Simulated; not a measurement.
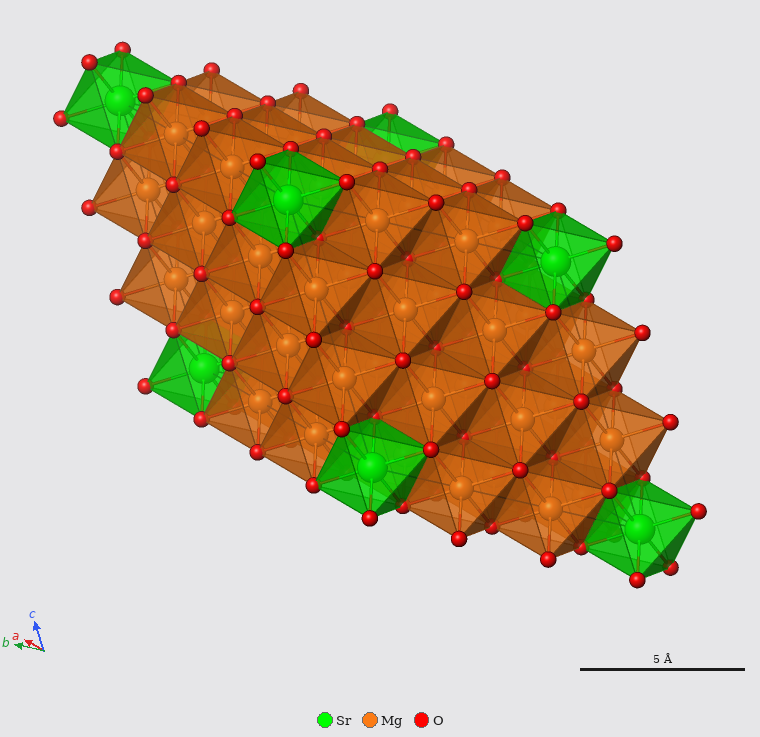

**Figure 1.** The input geometry (polyhedral view of the cell of the calculation, seen at an oblique angle; polyhedra are completed across the faces of the cell).

SrMg26O27: geometry relaxation (part 1 of 4)

- system: SrMg26O27 (defect cell, 54 atoms in the cell)
- method: DFT, PBE, plane-wave PAW, default files, scalar-relativistic, frozen cores, no spin polarisation

The structure derives from an entry of the Crystallography Open Database. It belongs to a series of runs on one base structure; here: Sr on a Mg site, charge +0, ions relaxed.

### Input file
```yaml
crystal:
  lattice:
    - [0.0, 6.0555, 6.0555]
    - [6.0555, 0.0, 6.0555]
    - [6.0555, 6.0555, 0.0]
  atoms:
    - { symbol: Sr, position: [0.0, 0.0, 0.0] }
    - { symbol: Mg, position: [0.0, 0.0, 0.3333333333] }
    - { symbol: Mg, position: [0.0, 0.0, 0.6666666667] }
    - { symbol: Mg, position: [0.0, 0.3333333333, 0.0] }
    - { symbol: Mg, position: [0.0, 0.3333333333, 0.3333333333] }
    - { symbol: Mg, position: [0.0, 0.3333333333, 0.6666666667] }
    - { symbol: Mg, position: [0.0, 0.6666666667, 0.0] }
    - { symbol: Mg, position: [0.0, 0.6666666667, 0.3333333333] }
    - { symbol: Mg, position: [0.0, 0.6666666667, 0.6666666667] }
    - { symbol: Mg, position: [0.3333333333, 0.0, 0.0] }
    - { symbol: Mg, position: [0.3333333333, 0.0, 0.3333333333] }
    - { symbol: Mg, position: [0.3333333333, 0.0, 0.6666666667] }
    - { symbol: Mg, position: [0.3333333333, 0.3333333333, 0.0] }
    - { symbol: Mg, position: [0.3333333333, 0.3333333333, 0.3333333333] }
    - { symbol: Mg, position: [0.3333333333, 0.3333333333, 0.6666666667] }
    - { symbol: Mg, position: [0.3333333333, 0.6666666667, 0.0] }
    - { symbol: Mg, position: [0.3333333333, 0.6666666667, 0.3333333333] }
    - { symbol: Mg, position: [0.3333333333, 0.6666666667, 0.6666666667] }
    - { symbol: Mg, position: [0.6666666667, 0.0, 0.0] }
    - { symbol: Mg, position: [0.6666666667, 0.0, 0.3333333333] }
    - { symbol: Mg, position: [0.6666666667, 0.0, 0.6666666667] }
    - { symbol: Mg, position: [0.6666666667, 0.3333333333, 0.0] }
    - { symbol: Mg, position: [0.6666666667, 0.3333333333, 0.3333333333] }
    - { symbol: Mg, position: [0.6666666667, 0.3333333333, 0.6666666667] }
    - { symbol: Mg, position: [0.6666666667, 0.6666666667, 0.0] }
    - { symbol: Mg, position: [0.6666666667, 0.6666666667, 0.3333333333] }
    - { symbol: Mg, position: [0.6666666667, 0.6666666667, 0.6666666667] }
    - { symbol: O, position: [0.1666666667, 0.1666666667, 0.1666666667] }
    - { symbol: O, position: [0.1666666667, 0.1666666667, 0.5] }
    - { symbol: O, position: [0.1666666667, 0.1666666667, 0.8333333333] }
    - { symbol: O, position: [0.1666666667, 0.5, 0.1666666667] }
    - { symbol: O, position: [0.1666666667, 0.5, 0.5] }
    - { symbol: O, position: [0.1666666667, 0.5, 0.8333333333] }
    - { symbol: O, position: [0.1666666667, 0.8333333333, 0.1666666667] }
    - { symbol: O, position: [0.1666666667, 0.8333333333, 0.5] }
    - { symbol: O, position: [0.1666666667, 0.8333333333, 0.8333333333] }
    - { symbol: O, position: [0.5, 0.1666666667, 0.1666666667] }
    - { symbol: O, position: [0.5, 0.1666666667, 0.5] }
    - { symbol: O, position: [0.5, 0.1666666667, 0.8333333333] }
    - { symbol: O, position: [0.5, 0.5, 0.1666666667] }
    - { symbol: O, position: [0.5, 0.5, 0.5] }
    - { symbol: O, position: [0.5, 0.5, 0.8333333333] }
    - { symbol: O, position: [0.5, 0.8333333333, 0.1666666667] }
    - { symbol: O, position: [0.5, 0.8333333333, 0.5] }
    - { symbol: O, position: [0.5, 0.8333333333, 0.8333333333] }
    - { symbol: O, position: [0.8333333333, 0.1666666667, 0.1666666667] }
    - { symbol: O, position: [0.8333333333, 0.1666666667, 0.5] }
    - { symbol: O, position: [0.8333333333, 0.1666666667, 0.8333333333] }
    - { symbol: O, position: [0.8333333333, 0.5, 0.1666666667] }
    - { symbol: O, position: [0.8333333333, 0.5, 0.5] }
    - { symbol: O, position: [0.8333333333, 0.5, 0.8333333333] }
    - { symbol: O, position: [0.8333333333, 0.8333333333, 0.1666666667] }
    - { symbol: O, position: [0.8333333333, 0.8333333333, 0.5] }
    - { symbol: O, position: [0.8333333333, 0.8333333333, 0.8333333333] }
kpoints:
  mp_grid: { grid: [3, 3, 3] }
scf:
  occupations: { method: fermi_dirac, width: 0.01 }
hamiltonian:
  xc: pbe
  pseudopotentials: { kind: paw, frozen_core: stored }
output:
  forces: true
  stress: true
  populations: true
  efg: { quadrupole_moments_barn: { Sr: 0.305, Mg: 0.1994, O: -0.02558 } }
  write_density: true
  write_potential: true
  elf: true
  volumetric_format: npy
relax:
  f_tol: 0.02
  max_steps: 50
```

Run as:
```bash
dft run input.yaml --threads 4 --pin off --max-ram 8192MiB --backend cpu --events-out ev --progress --plain --runs-dir out
```

### Log
```
Warning: output.stress: scf.convergence.dr2_threshold = 1e-7 eV (the SCF's general default) is looser than the 5.4e-9 eV advised for a printed stress (1e-10 eV for each atom of the cell: 54). What an SCF threshold leaves in a stress goes as its square root, and in the free energy as the threshold itself, and one threshold admits the most on a small cell: of the crystals measured, under no hybrid functional and no lock of the moments, on runs that ended without the residual-converged pass, on stresses that held no estimate of that error, the worst erred by over 100 MPa in a component at 1e-7 eV an atom and by under 5 at 1e-10. Every solve of this run answers to scf.convergence.dr2_threshold, and the tensor of one is reported: a single SCF on the reported geometry and on this run's grids (its basis.xc_grid and basis.ecutrho_ratio typed), with scf.convergence.dr2_threshold at 5.4e-9 eV or tighter, prints it and tightens no other solve. Else set scf.convergence.dr2_threshold to 5.4e-9 eV or tighter. The threshold is an SCF's pass mark: one that does not reach it within its budget of iterations ends unconverged, or closes short of it on a stop that the run arms, and scf.convergence.dr2_threshold's page says what that costs each kind of run
Sr: output.efg is read without spin–orbit coupling, which moves field gradients at and beside such atoms by some per cent and up to a factor of two; PAW files take it under magnetization.noncollinear and magnetization.spin_orbit
Engine: dft, aarch64-unknown-linux-gnu
Pseudopotentials: kind: paw
Pseudopotential: Sr, paw, valence charge 10, recommended cutoff 420 eV (normal), Sr.paw
Pseudopotential: Mg, paw, valence charge 10, recommended cutoff 420 eV (normal), Mg.paw
Pseudopotential: O, paw, valence charge 6, recommended cutoff 420 eV (normal), O.paw
Functional definition: PBE
  parameter kappa = 0.804
  parameter beta = 0.06672455060314922
  exchange = pbe_x(kappa = kappa, mu = beta*pi^2/3)
  correlation = pbe_c(beta = beta)
Crystal: 54 atoms, lattice volume = 444.099 Å³
Basis set: ecut = 420 eV, 8657 PW (Γ), exchange–correlation on 120×120×120 points (8 copies of the dense FFT grid, shifted against one another)
Bands: 270, of which v1, the nominal top of the filled ones, is band 216 counted from 1 (215 counted from 0)
Symmetry: 48 space group operations
Space group: Fm-3m (ITA 225), of the structure as read, at distance tolerance 7.6e-5 Å
k-points: 4 of 27
Non-local potential: Sr, projectors of the file, l = 0: 3, l = 1: 2, l = 2: 2
Non-local potential: Mg, projectors of the file, l = 0: 3, l = 1: 2, l = 2: 1
Non-local potential: O, projectors of the file, l = 0: 2, l = 1: 2, l = 2: 1
PAW form: soft (Blöchl's): semilocal exchange-correlation on the pseudo side does not see the compensation charge
PAW one-centre angular grid: Sr, 110 points (default); XC on 64 Gauss nodes
PAW one-centre angular grid: Mg, 110 points (default); XC on 64 Gauss nodes
PAW one-centre angular grid: O, 110 points (default); XC on 64 Gauss nodes
Initial density: superposition of atomic densities (neutral atoms: chi_scale 0, normalization atom), corrected by the library's trained network
Initial wavefunctions: pseudopotential atomic-orbital guess
Functional: x = pbe(κ = 0.804, μ = 0.2195149727645171), c = pbe(β = 0.06672455060314922)
SCF iter   1: F=—  HF=-68946.828664 eV  |F-HF|=—  |Δ(HF+E_count)|=         —  Δρ=3.63e-3  dr2=1.33e-1  ethr=1.77e-3  ⟨swp⟩=5.8  Hψ=4442  notcnv=0  defer=62
preconditioner: auto → Resta (q_TF=auto, 2.716 Å⁻¹)  ε∞=3.3  [insulator: Δε(μ)=5.236 eV  Ē_g=17.197 eV  σ=0.010 eV  W_gap=1.00  n_scr=168 (ndim 8)  ℏωp=26.3 eV  f_vac=0.000  D(μ)=0.00/eV (n_scr^D=0)  ε∞_Penn≈3.3]
SCF iter   2: F=—  HF=-68946.797849 eV  |F-HF|=—  |Δ(HF+E_count)|=   3.08e-2  Δρ=1.70e-3  dr2=3.15e-2  ethr=3.08e-5  ⟨swp⟩=2.8  Hψ=1581  notcnv=0  defer=195
SCF iter   3: F=—  HF=-68946.788624 eV  |F-HF|=—  |Δ(HF+E_count)|=   9.22e-3  Δρ=7.29e-4  dr2=3.04e-3  ethr=7.30e-6  ⟨swp⟩=2.8  Hψ=1364  notcnv=0  defer=195
SCF iter   4: F=—  HF=-68946.788837 eV  |F-HF|=—  |Δ(HF+E_count)|=   2.13e-4  Δρ=2.55e-4  dr2=3.09e-4  ethr=7.03e-7  ⟨swp⟩=2.0  Hψ=1469  notcnv=0  defer=195
SCF iter   5: F=—  HF=-68946.788785 eV  |F-HF|=—  |Δ(HF+E_count)|=   5.22e-5  Δρ=9.15e-5  dr2=2.75e-5  ethr=7.16e-8  ⟨swp⟩=2.0  Hψ=1389  notcnv=0  defer=195
SCF iter   6: F=-68946.788783 eV  HF=-68946.788784 eV  |F-HF|=7.84e-7  |Δ(HF+E_count)|=   6.31e-7  Δρ=2.05e-5  dr2=1.83e-6  ethr=2.31e-9  ⟨swp⟩=10.0  Hψ=8764  notcnv=0
SCF 1 converged in 6 iterations: F = -68946.788783 eV  dr2 = 1.83e-6
  greatest PAW one-centre occupation: 1.000 electrons in one spin orbital (limit 2), on the Mg atom at site 25 (counted from 0), in its partial waves of l = 0
relax step   1: F+E_penalty+E_count = -68946.78878341 eV  Δ(F+E_penalty+E_count) = +0.000e0 eV  max|allowed force component| = 6.074e0 eV/Å  Δτ_max = 0.0000 Å  (6 SCF iters, dr2 threshold 1.00e-5 eV, accepted)
Initial density: handed on by an earlier stage of this run
Initial wavefunctions: those handed on with the density
iter 1 solved again at ethr=7.76e-5 eV; its pass at ethr=3.10e-3 eV (dr2=3.35e-1 eV) is discarded
SCF iter   1: F=—  HF=-68949.837556 eV  |F-HF|=—  |Δ(HF+E_count)|=         —  Δρ=9.55e-3  dr2=3.17e-1  ethr=7.76e-5  ⟨swp⟩=2.0  Hψ=3826  notcnv=0  defer=191
preconditioner: auto → Resta (q_TF=auto, 2.716 Å⁻¹)  ε∞=3.3  [insulator: Δε(μ)=5.945 eV  Ē_g=17.252 eV  σ=0.010 eV  W_gap=1.00  n_scr=168 (ndim 8)  ℏωp=26.3 eV  f_vac=0.000  D(μ)=0.00/eV (n_scr^D=0)  ε∞_Penn≈3.3]
SCF iter   2: F=—  HF=-68949.782635 eV  |F-HF|=—  |Δ(HF+E_count)|=   5.49e-2  Δρ=4.80e-3  dr2=7.78e-2  ethr=7.33e-5  ⟨swp⟩=3.0  Hψ=1364  notcnv=0  defer=192
SCF iter   3: F=—  HF=-68949.770868 eV  |F-HF|=—  |Δ(HF+E_count)|=   1.18e-2  Δρ=1.34e-3  dr2=5.26e-3  ethr=1.80e-5  ⟨swp⟩=3.0  Hψ=1513  notcnv=0  defer=195
SCF iter   4: F=—  HF=-68949.769827 eV  |F-HF|=—  |Δ(HF+E_count)|=   1.04e-3  Δρ=2.92e-4  dr2=2.55e-4  ethr=1.22e-6  ⟨swp⟩=2.2  Hψ=1708  notcnv=0  defer=197
SCF iter   5: F=—  HF=-68949.769880 eV  |F-HF|=—  |Δ(HF+E_count)|=   5.29e-5  Δρ=1.26e-4  dr2=4.67e-5  ethr=2.31e-8  ⟨swp⟩=9.0  Hψ=8470  notcnv=0
SCF iter   6: F=-68949.769869 eV  HF=-68949.769869 eV  |F-HF|=8.88e-8  |Δ(HF+E_count)|=   1.08e-5  Δρ=2.46e-5  dr2=2.16e-6  ethr=1.08e-8  ⟨swp⟩=10.8  Hψ=8632  notcnv=0
SCF 2 converged in 6 iterations: F = -68949.769869 eV  dr2 = 2.16e-6
[... from here on the iterations of each SCF are left out, up to the last one ...]
relax step   2: F+E_penalty+E_count = -68949.76986883 eV  Δ(F+E_penalty+E_count) = -2.981e0 eV  max|allowed force component| = 9.171e-1 eV/Å  Δτ_max = 0.1472 Å  (6 SCF iters, dr2 threshold 1.00e-4 eV, accepted)
preconditioner: auto → Resta (q_TF=auto, 2.716 Å⁻¹)  ε∞=3.3  [insulator: Δε(μ)=6.066 eV  Ē_g=17.255 eV  σ=0.010 eV  W_gap=1.00  n_scr=168 (ndim 8)  ℏωp=26.3 eV  f_vac=0.000  D(μ)=0.00/eV (n_scr^D=0)  ε∞_Penn≈3.3]
SCF 3 converged in 4 iterations: F = -68949.873256 eV  dr2 = 1.06e-5
relax step   3: F+E_penalty+E_count = -68949.87325601 eV  Δ(F+E_penalty+E_count) = -1.034e-1 eV  max|allowed force component| = 2.914e-1 eV/Å  Δτ_max = 0.0236 Å  (4 SCF iters, dr2 threshold 5.26e-5 eV, accepted)
preconditioner: auto → Resta (q_TF=auto, 2.716 Å⁻¹)  ε∞=3.3  [insulator: Δε(μ)=6.077 eV  Ē_g=17.257 eV  σ=0.010 eV  W_gap=1.00  n_scr=168 (ndim 8)  ℏωp=26.3 eV  f_vac=0.000  D(μ)=0.00/eV (n_scr^D=0)  ε∞_Penn≈3.3]
SCF 4 converged in 4 iterations: F = -68949.890149 eV  dr2 = 4.25e-6
relax step   4: F+E_penalty+E_count = -68949.89014898 eV  Δ(F+E_penalty+E_count) = -1.689e-2 eV  max|allowed force component| = 1.229e-2 eV/Å  Δτ_max = 0.0096 Å  (4 SCF iters, dr2 threshold 5.31e-6 eV, accepted)
iter 1 solved again at ethr=9.94e-10 eV; its pass at ethr=3.10e-3 eV (dr2=4.29e-6 eV) is discarded
SCF iter   1: F=—  HF=-68949.889683 eV  |F-HF|=—  |Δ(HF+E_count)|=         —  Δρ=4.04e-5  dr2=4.28e-6  ethr=9.94e-10  ⟨swp⟩=1.0  Hψ=2671  notcnv=0  defer=197
preconditioner: auto → Resta (q_TF=auto, 2.716 Å⁻¹)  ε∞=3.3  [insulator: Δε(μ)=6.070 eV  Ē_g=17.255 eV  σ=0.010 eV  W_gap=1.00  n_scr=168 (ndim 8)  ℏωp=26.3 eV  f_vac=0.000  D(μ)=0.00/eV (n_scr^D=0)  ε∞_Penn≈3.3]
SCF iter   2: F=—  HF=-68949.890150 eV  |F-HF|=—  |Δ(HF+E_count)|=   4.67e-4  Δρ=2.29e-5  dr2=1.61e-6  ethr=9.91e-10  ⟨swp⟩=2.0  Hψ=1699  notcnv=0  defer=197
SCF iter   3: F=—  HF=-68949.890150 eV  |F-HF|=—  |Δ(HF+E_count)|=   2.33e-7  Δρ=1.02e-5  dr2=2.92e-7  ethr=3.73e-10  ⟨swp⟩=2.0  Hψ=1463  notcnv=0  defer=197
SCF iter   4: F=-68949.890150 eV  HF=-68949.890150 eV  |F-HF|=4.38e-9  |Δ(HF+E_count)|=   8.25e-8  Δρ=2.15e-6  dr2=1.57e-8  ethr=2.31e-11  ⟨swp⟩=8.0  Hψ=6249  notcnv=0
SCF 5 converged in 4 iterations: F = -68949.890150 eV  dr2 = 1.57e-8
relax step   5: F+E_penalty+E_count = -68949.89014980 eV  Δ(F+E_penalty+E_count) = -8.164e-7 eV  max|allowed force component| = 1.254e-2 eV/Å  Δτ_max = 0.0000 Å  (4 SCF iters, accepted)
```

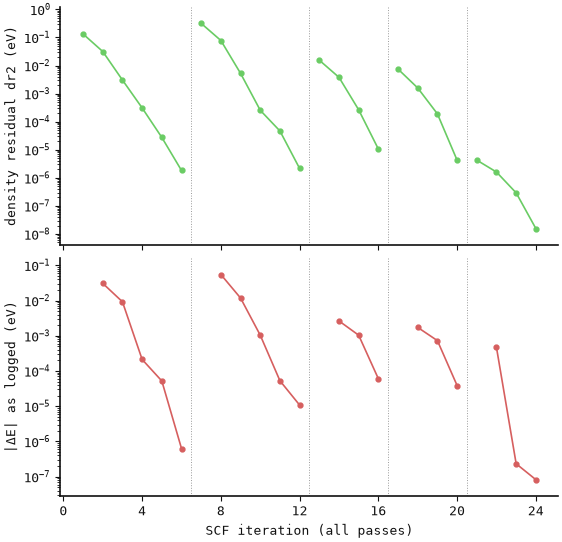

**Figure 2.** Convergence of the self-consistent field: density residual dr2 and size of the energy change against the SCF iteration. The dotted lines part the SCF passes of the relaxation: geometry steps, rejected trials and re-solves on a re-selected basis. The 5 passes take 4 to 6 iterations each, 24 in all.

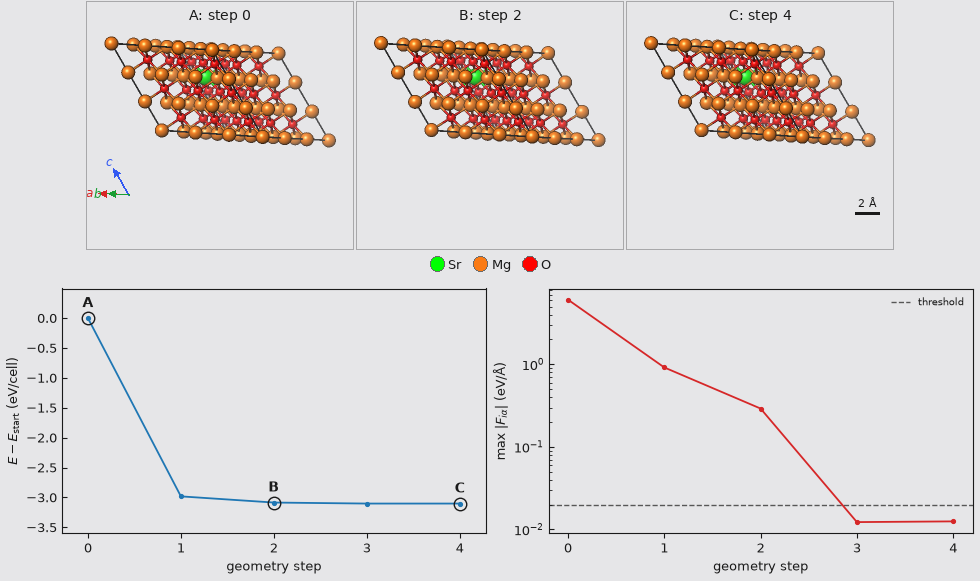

**Figure 3.** Frames of the relaxation (ball-and-stick view of the cell of the calculation (origin shifted), seen at an oblique angle) above the curves, on which the letters mark them (the first geometry is step 0 here and step 1 in the log).

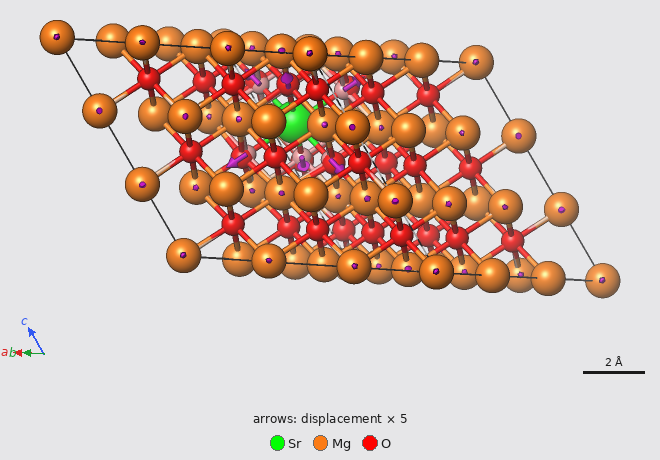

**Figure 4.** Start (faint) and end (solid) with the displacements as pink arrows, magnified 5 times (ball-and-stick view of the cell of the calculation (origin shifted), seen at an oblique angle). Over 4 geometry steps the energy falls by 3.101 eV per cell of the calculation. The largest force component goes from 6.1 to 0.013 eV/Å. The largest moves, 0.17 Å, are those of O30, O34, O36, O46, O48 and O52. Largest moves by element: O 0.17 Å, Mg 0.04 Å. Sr stays in place. The lattice vectors keep their values. Among the contacts that change: Sr1–O30 2.019 → 2.191 Å, Mg15–O30 2.018 → 1.888 Å, Mg15–O41 2.018 → 1.977 Å, Mg10–O30 2.019 → 2.048 Å. Among the angles that change: O30–Mg6–O48 90.0° → 98.3°, Mg4–O30–Mg12 180.0° → 171.7°, O30–Mg6–O32 90.0° → 85.1°. (Atoms are counted from 1 in the order of the input.)

```
NSCF: frozen V_eff on 4 k-points
the band table was solved once a step of the walk had ended and its energy, with any forces and stress, was formed, with the checks that follow a solve (4427 applications of the Hamiltonian). They found nothing against the state; the energy, forces and stress were not computed again (output.eigenvalues in the input reference)
SCF converged after 4 iterations
Free energy (F): -68949.890150 eV
Harris-Foulkes:  -68949.890150 eV  (|F-HF|=4.38e-9)
Internal energy: -68949.890150 eV  (E = F + TS)
E sigma→0 (E₀):  -68949.890150 eV
Fermi energy:    13.350788 eV
--- Per-component energies (eV) ---
  E_band       = -6730.464920
  E_kinetic    = 7217.099308
  E_local      = -40203.444853  (includes V_loc(G=0)·N_el)
  E_nonlocal   = 3977.568307
  E_hartree    = 13887.831825
  E_xc         = -3029.620539
  E_vxc        = -3825.632938  (∫ρ·V_xc dr)
  E_paw        = -14547.569661  (= ΣΔE_a)
  E_vpaw       = -1671.785439  (= ΣTr[D̂ρ^β])
  E_aug_tail   = 0.067918  (compensation charges beyond the density's cutoff)
  E_ewald      = -36251.822455
  E_smearing   = -0.000000  (= −TS)
  E_closure    = -0.000000  (closes the sum)
  Σ components = -68949.890150   (vs F -68949.890150, Δ=0.00e0)
```

Cost: the run behind this (54 atoms in its input) took 73 s of wall time on 4 threads of Arm Neoverse V2, with a peak memory of 2.6 GiB. The host was shared, and the program was a development build.
